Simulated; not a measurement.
# MgB₂: electron–phonon coupling and the meshes behind it

MgB₂, hexagonal, space group P6/mmm (No. 191), a = 3.078 Å and c = 3.515 Å. Computed with PBE. λ is the coupling constant of electrons and phonons, and the mesh of the coupling is the one on which the scattering of electrons was summed.

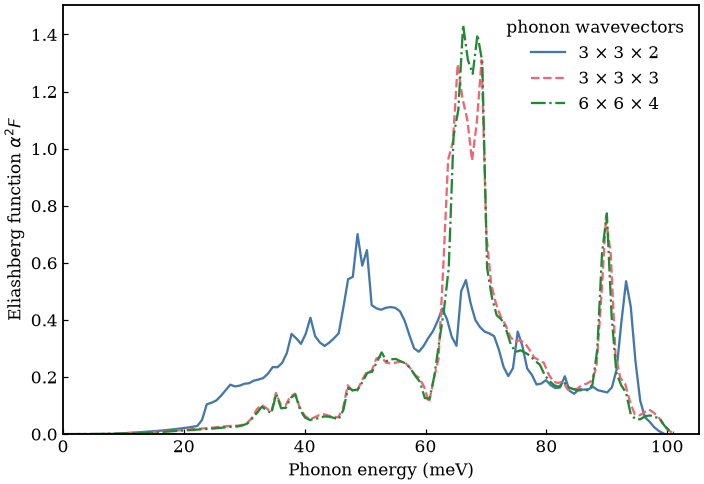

```
phonon wavevectors      k-points  mesh of the coupling      λ  mean resistivity at 300 K (μΩ cm)
         3 × 3 × 2     9 × 9 × 6          12 × 12 × 12  0.847                               7.59
         3 × 3 × 3   12 × 12 × 9          18 × 18 × 12  0.651                               6.32
         6 × 6 × 4  18 × 18 × 16          30 × 30 × 20  0.636                               6.34
```

From the coarsest to the finest set of meshes λ goes from 0.847 to 0.636; the last step changes it by 2.3 %. The meshes of electrons and phonons grow together, so the change belongs to both. How far the last value still is from that of endlessly fine meshes can't be read off these runs.

What the underlying runs cost (DFPT phonons and electron-phonon coupling, PBE, MgB2, 3 atoms, cutoff 420 eV), all on 1 × NVIDIA GB200 (shared by up to 2 runs) with 16 threads of Arm Neoverse V2, shared host:

| k-mesh | q-mesh | dense mesh | wall time |
| --- | --- | --- | --- |
| 9×9×6 | 3×3×2 | 12×12×12 | 17 s |
| 12×12×9 | 3×3×3 | 18×18×12 | 30 s |
| 18×18×16 | 6×6×4 | 30×30×20 | 2.9 min |
